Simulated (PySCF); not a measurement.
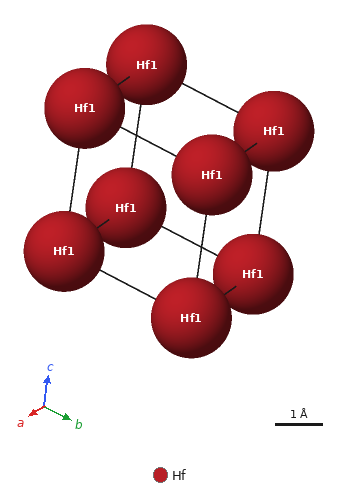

Fig. 1: The structure as given in the input (spheres-only view of the cell of the calculation, seen slightly off an axis; atoms are numbered from 1 in the order of the input).

## Run report: Hf, charges calculation

- system: Hf (Im-3m, 1 atom in the cell)
- method: Kohn-Sham DFT of a periodic cell in Gaussian orbitals, PBE, DZVP-MOLOPT-HYB/GTH-HYB (UZH), no spin polarisation (PySCF 2.14.0)

The structure derives from an entry of the Crystallography Open Database.

### The input
```python
import json
import numpy as np
from pyscf.pbc import gto, scf, dft, df

cell = gto.Cell()
cell.basis = 'DZVP-MOLOPT-HYB-GTH-q12'
cell.pseudo = 'GTH-HYB-q12'
cell.fromfile('POSCAR', format='poscar')
cell.ke_cutoff = 64  # hartree
cell.exp_to_discard = 0.02
cell.precision = 1e-08
cell.max_memory = 5040  # MB
cell.verbose = 4
cell.build()

res = {}
kpts = cell.make_kpts([2, 2, 2])
mf = dft.KRKS(cell, kpts, xc='pbe')
mf = mf.density_fit()
mf.with_df._cderi = 'cderi.h5'  # three-centre integrals saved by an earlier run on this cell, basis and mesh
mf.grids = dft.gen_grid.UniformGrids(cell)
mf = mf.smearing(sigma=0.00183747, method='fermi')  # hartree
mf.conv_tol = 1e-07
mf.max_cycle = 60

mf.kernel()
res.update(converged=bool(mf.converged), e_tot=mf.e_tot, nelec=cell.nelectron, nao=cell.nao, mesh=list(map(int, cell.mesh)), a=cell.lattice_vectors().tolist(), coords=cell.atom_coords().tolist(),
           mo_energy=[np.real(x).tolist() for x in mf.mo_energy], mo_occ=[np.real(x).tolist() for x in mf.mo_occ])
res.update(e_free=mf.e_free, e_zero=mf.e_zero)
res.update(kpts=cell.get_scaled_kpts(kpts).tolist())
res['parts'] = {k: float(np.real(v)) for k, v in mf.scf_summary.items() if np.isscalar(v)}
json.dump(res, open('results.json', 'w'))
if not mf.converged:
    raise SystemExit('SCF not converged')

print('levels (eV)')
for i, kp in enumerate(res['kpts'][:40]):
    print('k %7.4f %7.4f %7.4f  ' % tuple(kp), ' '.join('%.3f' % (x * 27.211386) for x in res['mo_energy'][i][:11]))

# Mulliken populations
dm, s = np.asarray(mf.make_rdm1()), np.asarray(mf.get_ovlp())
sites = cell.aoslice_by_atom()[:, 2:]
tot = np.einsum('kij,kji->i', dm, s).real / len(kpts)
res['mulliken'] = [cell.atom_charge(i) - tot[a0:a1].sum() for i, (a0, a1) in enumerate(sites)]
print('Mulliken charges', np.round(res['mulliken'], 5))
res['meta_lowdin'] = mf.mulliken_meta()[1].tolist()
res['done'] = True
json.dump(res, open('results.json', 'w'))
```

### File POSCAR
```
Hf
1.0
   -1.8050000000      1.8050000000      1.8050000000
    1.8050000000     -1.8050000000      1.8050000000
    1.8050000000      1.8050000000     -1.8050000000
Hf
1
Direct
    0.0000000000      0.0000000000      0.0000000000
```

Machine: 4 threads of Intel Xeon @ 2.50GHz (Skylake/Cascade Lake), 189 GiB of memory available, shared host.

Command:
```bash
OMP_NUM_THREADS=4 python -u run.py > log
```

### Log
```
Discarded 0 diffused primitive functions, 0 contracted functions

******** <class 'pyscf.pbc.scf.smearing.SmearingKRKS'> ********
method = SmearingKRKS
initial guess = minao
damping factor = 0
level_shift factor = 0
DIIS = <class 'pyscf.scf.diis.CDIIS'>
diis_start_cycle = 1
diis_space = 8
diis_damp = 0
SCF conv_tol = 1e-07
SCF conv_tol_grad = None
SCF max_cycles = 60
direct_scf = True
direct_scf_tol = 1e-13

******** PBC SCF flags ********
N kpts = 8
Exchange divergence treatment (exxdiv) = ewald
    madelung (= occupied orbital energy shift) = 0.26673121976423164
    Total energy shift due to Ewald probe charge = -1/2 * Nelec*madelung = -1.60038731859
Smearing method = fermi
DF object = <pyscf.pbc.df.df.GDF object>
XC functionals = pbe
small_rho_cutoff = 0
Uniform grid, mesh = [23 23 23]
Set gradient conv threshold to 0.000316228

******** <class 'pyscf.pbc.df.rsdf_builder._RSNucBuilder'> ********
mesh = [9 9 9] (729 PWs)
ke_cutoff = 9.048494410515497
omega = 0.3734990715088536
exclude_d_aux = False
exclude_dd_block = True
j2c_eig_always = False
has_long_range = True
nelec by numeric integration = 11.999999999999503
init E= -46.4748525682769
    sigma = 0.00183747  Optimized mu = 0.529051309255  entropy = 0.675841939557
nelec by numeric integration = 11.999999999999943
    Total E(T) = -49.2689044389065  Free energy = -49.2701462781952  E0 = -49.2695253585508
cycle= 1 E= -49.2689044389065  delta_E= -2.79  |g|= 0.277  |ddm|= 18.7
    sigma = 0.00183747  Optimized mu = 0.526583312997  entropy = 0.675845075788
nelec by numeric integration = 11.999999999999938
    Total E(T) = -49.2726120328068  Free energy = -49.2738538778582  E0 = -49.2732329553325
cycle= 2 E= -49.2726120328068  delta_E= -0.00371  |g|= 0.118  |ddm|= 1.42
    sigma = 0.00183747  Optimized mu = 0.528018373436  entropy = 0.675841950791
nelec by numeric integration = 11.999999999999936
    Total E(T) = -49.2735283174124  Free energy = -49.2747701567217  E0 = -49.2741492370671
cycle= 3 E= -49.2735283174124  delta_E= -0.000916  |g|= 0.00684  |ddm|= 0.447
    sigma = 0.00183747  Optimized mu = 0.527838766697  entropy = 0.675841959683
nelec by numeric integration = 11.999999999999932
    Total E(T) = -49.2735314461926  Free energy = -49.2747732855182  E0 = -49.2741523658554
cycle= 4 E= -49.2735314461926  delta_E= -3.13e-06  |g|= 2.71e-05  |ddm|= 0.0265
    sigma = 0.00183747  Optimized mu = 0.527837564335  entropy = 0.675841959634
nelec by numeric integration = 11.999999999999938
    Total E(T) = -49.2735314462432  Free energy = -49.2747732855688  E0 = -49.274152365906
cycle= 5 E= -49.2735314462432  delta_E= -5.07e-11  |g|= 4.37e-08  |ddm|= 9.94e-05
    sigma = 0.00183747  Optimized mu = 0.527837578065  entropy = 0.675841959634
```

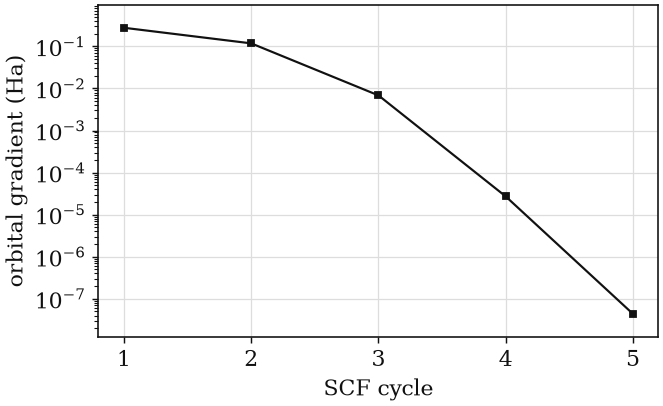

Fig. 2: Convergence of the self-consistent field: orbital gradient against the SCF cycle. The residual falls at every step.

```
nelec by numeric integration = 11.999999999999934
    Total E(T) = -49.2735314462432  Free energy = -49.2747732855688  E0 = -49.274152365906
Extra cycle  E= -49.2735314462432  delta_E= 7.11e-15  |g|= 2.54e-09  |ddm|= 2.2e-07
converged SCF energy = -49.2735314462432
levels (eV)
k  0.0000  0.0000  0.0000   -46.751 -15.998 -15.998 -15.998 6.854 15.305 15.305 15.305 18.035 18.035 29.413
k  0.0000  0.0000  0.5000   -46.694 -16.699 -16.228 -16.001 10.485 13.351 14.444 17.828 18.810 21.158 23.559
k  0.0000  0.5000 -0.0000   -46.694 -16.699 -16.228 -16.001 10.485 13.351 14.444 17.828 18.810 21.158 23.559
k  0.0000  0.5000  0.5000   -46.694 -16.699 -16.228 -16.001 10.485 13.351 14.444 17.828 18.810 21.158 23.559
k  0.5000 -0.0000 -0.0000   -46.694 -16.699 -16.228 -16.001 10.485 13.351 14.444 17.828 18.810 21.158 23.559
k  0.5000 -0.0000  0.5000   -46.694 -16.699 -16.228 -16.001 10.485 13.351 14.444 17.828 18.810 21.158 23.559
k  0.5000  0.5000 -0.0000   -46.694 -16.699 -16.228 -16.001 10.485 13.351 14.444 17.828 18.810 21.158 23.559
k  0.5000  0.5000  0.5000   -46.652 -16.492 -16.492 -16.492 11.317 11.317 20.368 20.368 20.368 20.565 20.565
Mulliken charges [0.]
 ** Mulliken pop on meta-lowdin orthogonal AOs **
 ** Mulliken pop  **
pop of  0 Hf 5s           1.33917
pop of  0 Hf 6s           0.98173
pop of  0 Hf 7s           0.16860
pop of  0 Hf 5px          1.82153
pop of  0 Hf 5py          1.82153
pop of  0 Hf 5pz          1.82153
pop of  0 Hf 6px          0.24840
pop of  0 Hf 6py          0.24840
pop of  0 Hf 6pz          0.24840
pop of  0 Hf 5dxy         0.77179
pop of  0 Hf 5dyz         0.77179
pop of  0 Hf 5dz^2        0.44857
pop of  0 Hf 5dxz         0.77179
pop of  0 Hf 5dx2-y2      0.44857
pop of  0 Hf 6dxy         0.00752
pop of  0 Hf 6dyz         0.00752
pop of  0 Hf 6dz^2        0.01272
pop of  0 Hf 6dxz         0.00752
pop of  0 Hf 6dx2-y2      0.01272
pop of  0 Hf 5f-3         0.00538
pop of  0 Hf 5f-2         0.00478
pop of  0 Hf 5f-1         0.00643
pop of  0 Hf 5f+0         0.00381
pop of  0 Hf 5f+1         0.00643
pop of  0 Hf 5f+2         0.00799
pop of  0 Hf 5f+3         0.00538
 ** Mulliken atomic charges  **
charge of    0Hf =      0.00000
```

### Key numbers

```json
{"quantity": "outcome", "value": "converged"}
{"quantity": "space group (tolerance 0.01 Å)", "value": "Im-3m (229)"}
{"quantity": "electrons treated", "value": "12"}
{"quantity": "free energy", "value": "−1340.8349 eV"}
{"quantity": "total energy", "value": "−1340.8011 eV"}
{"quantity": "Fermi energy", "value": "14.363 eV"}
{"quantity": "gap on the k-point mesh", "value": "none (metallic)"}
{"quantity": "wall time", "value": "32 s (CPU time 77 s)"}
{"quantity": "peak memory", "value": "0.3 GiB"}
```

### Notes

Points of doubt noted for this run: coarse mesh. Spin–orbit coupling is left out, which matters for Hf. The k-point mesh is coarse for a cell of this size, so the results may not be converged.
